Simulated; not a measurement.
# Surface and inner atoms of Ir: density of states

A free-standing slab of Ir with (100) faces, 6 atomic layers thick. Computed with PBE (a plane-wave cutoff of 420 eV and 20 × 20 × 1 k-points). Curves are smoothed (Gaussian, σ = 0.15 eV).

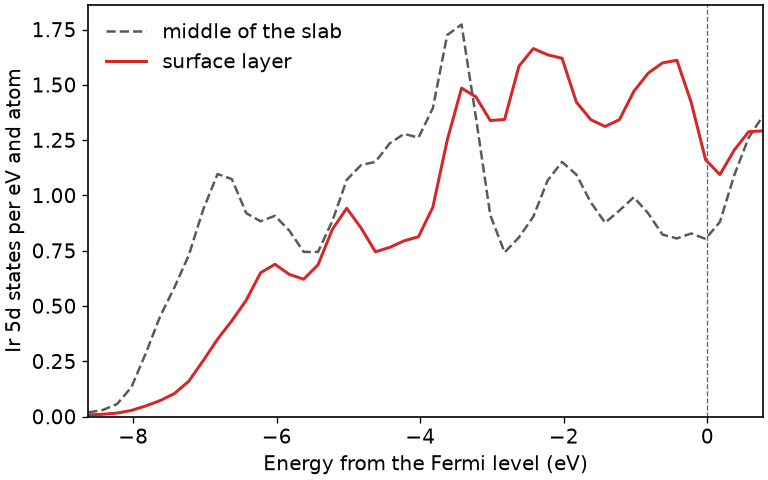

In the range drawn the filled Ir 5d states of a surface atom lie at −2.90 eV on average, those of an atom in the middle of the slab at −3.84 eV. At the Fermi level the surface atom has 1.2 Ir 5d states per eV, the inner one 0.81. The slab keeps the crystal's own surface cell. The real face rebuilds itself, which changes the states at the Fermi level.

Spin–orbit coupling is left out; with Ir it would split and shift some states. So thin a slab has no true bulk in its middle.

The run (SCF, states at listed k-points, fields at the nuclei and DOS, PBE, Ir, 6 atoms, k-mesh 20×20×1, cutoff 420 eV) took 32 s on 2 threads of Arm Neoverse V1, shared host.
